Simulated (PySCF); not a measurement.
# OH− (hydroxide): PBE0/aug-cc-pVTZ

What is the energy change on altering one bond length of OH− (hydroxide) at PBE0/aug-cc-pVTZ? The job is set up through a Python script.

Program for the calculation: PySCF 2.14.0.

2 further runs of the same task are left out: 2 set aside as unsound or not needed.

## Step 1: Starting point

OH−: 2 atoms, total charge -1, spin state singlet. SMILES: `[OH-]`. Geometry: relaxed at PBE0-D4/def2-TZVPD.

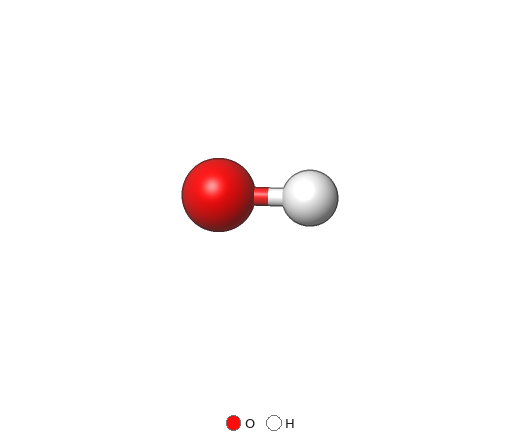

The structure, seen from a chosen angle (oxygen red, hydrogen white).

## Step 2: A single-point energy at PBE0/aug-cc-pVTZ

Contents of mol.xyz:

```xyz
2
HO
O      0.411800    -0.131800     0.212500
H     -0.411800     0.131800    -0.212500
```

Contents of job.py:

```python
# [OH-]
from pyscf import gto, dft

molecule = gto.M(
    atom='mol.xyz',
    max_memory=1860,
    basis='aug-cc-pvtz',
    charge=-1,
    verbose=4,
)

calc0 = dft.RKS(molecule)
calc0.xc = 'pbe0'
calc0.conv_tol = 1e-10
calc0.grids.level = 5
calc0.kernel()
if not calc0.converged:
    calc0 = calc0.newton().run(calc0.mo_coeff, calc0.mo_occ)

etot = calc0.e_tot
print(f'total energy: {etot:.8f} hartree')
```

Started as:

```sh
OMP_NUM_THREADS=1 python job.py
```

The log of the run:

```text
PySCF version 2.14.0

[INPUT] num. atoms = 2
[INPUT] num. electrons = 10
[INPUT] charge = -1
[INPUT] spin (= nelec alpha-beta = 2S) = 0
[INPUT] symmetry False subgroup None
[INPUT] Mole.unit = angstrom
[INPUT] Symbol           X                Y                Z      unit          X                Y                Z       unit  Magmom
[INPUT]  1 O      0.411800000000  -0.131800000000   0.212500000000 AA    0.778189218096  -0.249065903218   0.401566801470 Bohr   0.0
[INPUT]  2 H     -0.411800000000   0.131800000000  -0.212500000000 AA   -0.778189218096   0.249065903218  -0.401566801470 Bohr   0.0

nuclear repulsion = 4.39356704194782
number of shells = 22
number of NR pGTOs = 83
number of NR cGTOs = 69
basis = aug-cc-pvtz
ecp = {}

******** <class 'pyscf.dft.rks.RKS'> ********
method = RKS
initial guess = minao
damping factor = 0
level_shift factor = 0
DIIS = <class 'pyscf.scf.diis.CDIIS'>
diis_start_cycle = 1
diis_space = 8
diis_damp = 0
SCF conv_tol = 1e-10
SCF conv_tol_grad = None
SCF max_cycles = 50
direct_scf = True
direct_scf_tol = 1e-13
XC library pyscf.dft.libxc version 7.0.0
    S. Lehtola, C. Steigemann, M. J.T. Oliveira, and M. A.L. Marques.,  SoftwareX 7, 1–5 (2018)
XC functionals = pbe0
radial grids:
    Treutler-Ahlrichs [JCP 102, 346 (1995); DOI:10.1063/1.469408] (M4) radial grids

becke partition: Becke, JCP 88, 2547 (1988); DOI:10.1063/1.454033
pruning grids: <function nwchem_prune>
grids dens level: 5
symmetrized grids: False
atomic radii adjust function: <function treutler_atomic_radii_adjust>
small_rho_cutoff = 0
Set gradient conv threshold to 1e-05
Initial guess from minao.
tot grids = 66520
init E= -75.5537295069294
  HOMO = -0.393316169320801  LUMO = -0.0127988750853376  gap/eV = 10.35440
cycle= 1 E= -75.5131294337628  delta_E= 0.0406  |g|= 1.03  |ddm|= 0.699

WARN: HOMO 0.260142467714352 == LUMO 0.260142467963652

cycle= 2 E= -72.3094141195478  delta_E=  3.2  |g|= 2.93  |ddm|=   47
  HOMO = -0.0754183801954527  LUMO = 0.125569413610757  gap/eV = 5.46916
cycle= 3 E= -75.7116684112391  delta_E= -3.4  |g|= 0.333  |ddm|=   47
  HOMO = 0.0374859354424565  LUMO = 0.148772692787729  gap/eV = 3.02827
cycle= 4 E= -75.7439431352284  delta_E= -0.0323  |g|= 0.0515  |ddm|= 0.273
  HOMO = 0.0347173060509905  LUMO = 0.148926803139833  gap/eV = 3.10780
cycle= 5 E= -75.7444198746974  delta_E= -0.000477  |g|= 0.0181  |ddm|= 0.0338
  HOMO = 0.0323261199452366  LUMO = 0.148966104678703  gap/eV = 3.17394
cycle= 6 E= -75.7444759621624  delta_E= -5.61e-05  |g|= 0.00699  |ddm|= 0.0095
  HOMO = 0.0312745501917789  LUMO = 0.148752269323346  gap/eV = 3.19673
cycle= 7 E= -75.7444842923636  delta_E= -8.33e-06  |g|= 0.00262  |ddm|= 0.00215
  HOMO = 0.0307461458029562  LUMO = 0.148655193824634  gap/eV = 3.20847
cycle= 8 E= -75.744485648032  delta_E= -1.36e-06  |g|= 1.37e-05  |ddm|= 0.00126
  HOMO = 0.0307427332460634  LUMO = 0.14865422755256  gap/eV = 3.20854
cycle= 9 E= -75.7444856480891  delta_E= -5.71e-11  |g|= 1.58e-05  |ddm|= 3.34e-05
  HOMO = 0.030745475087937  LUMO = 0.148654856098259  gap/eV = 3.20848
cycle= 10 E= -75.7444856481414  delta_E= -5.23e-11  |g|= 1.04e-06  |ddm|= 8.72e-06
  HOMO = 0.0307459179641001  LUMO = 0.148654884689641  gap/eV = 3.20847
Extra cycle  E= -75.7444856481405  delta_E= 9.09e-13  |g|= 2.37e-06  |ddm|= 1.64e-06
converged SCF energy = -75.7444856481405
total energy: -75.74448565 hartree
```

Run time: 5.1 s. Hardware: 1 thread of Intel Xeon at 2.70GHz, shared host; peak memory 0.31 GiB.

## Step 3: The distorted shape, same level

Contents of input.py:

```python
from pyscf import gto, dft

mol = gto.M(
    atom='''
O    0.823580  -0.263594   0.424990
H   -0.411800   0.131800  -0.212500
''',
    verbose=3,
    charge=-1,
    max_memory=1860,
    basis='aug-cc-pvtz',
)

calc0 = dft.RKS(mol)
calc0.xc = 'pbe0'
calc0.conv_tol = 1e-10
calc0.grids.level = 5
calc0.kernel()
if not calc0.converged:
    calc0 = calc0.newton().run(calc0.mo_coeff, calc0.mo_occ)

e_tot = calc0.e_tot
print('Final energy', e_tot)
```

Started as:

```sh
OMP_NUM_THREADS=1 python input.py
```

The log of the run:

```text
converged SCF energy = -75.6617726347381
Final energy -75.66177263473811
```

It took 5.4 s on 1 thread of Intel Xeon at 2.70GHz, shared host; peak memory 0.31 GiB.

## Step 4: What came out

Level: PBE0/aug-cc-pVTZ.

| quantity | value |
| --- | --- |
| first shape: total energy | -75.74449 Eh |
| first shape: HOMO energy | 0.84 eV |
| first shape: LUMO energy | 4.05 eV |
| first shape: HOMO–LUMO gap (to an unbound level, set by the basis) | 3.21 eV |
| distorted shape: total energy | -75.66177 Eh |
| distorted shape: HOMO energy | 0.49 eV |
| distorted shape: LUMO energy | 3.87 eV |
| distorted shape: HOMO–LUMO gap (to an unbound level, set by the basis) | 3.38 eV |
| energy change with the O1–H2 bond stretched from 0.964 to 1.445 Å | 2.251 eV |

**Reading.** With the O1–H2 bond stretched from 0.964 to 1.445 Å the energy rises by 2.25 eV (217 kJ/mol). The HOMO (first shape) lies at positive energy, 0.84 eV; only total energies tell whether the electron is bound. The HOMO (distorted shape) lies at positive energy, 0.49 eV; only total energies tell whether the electron is bound.
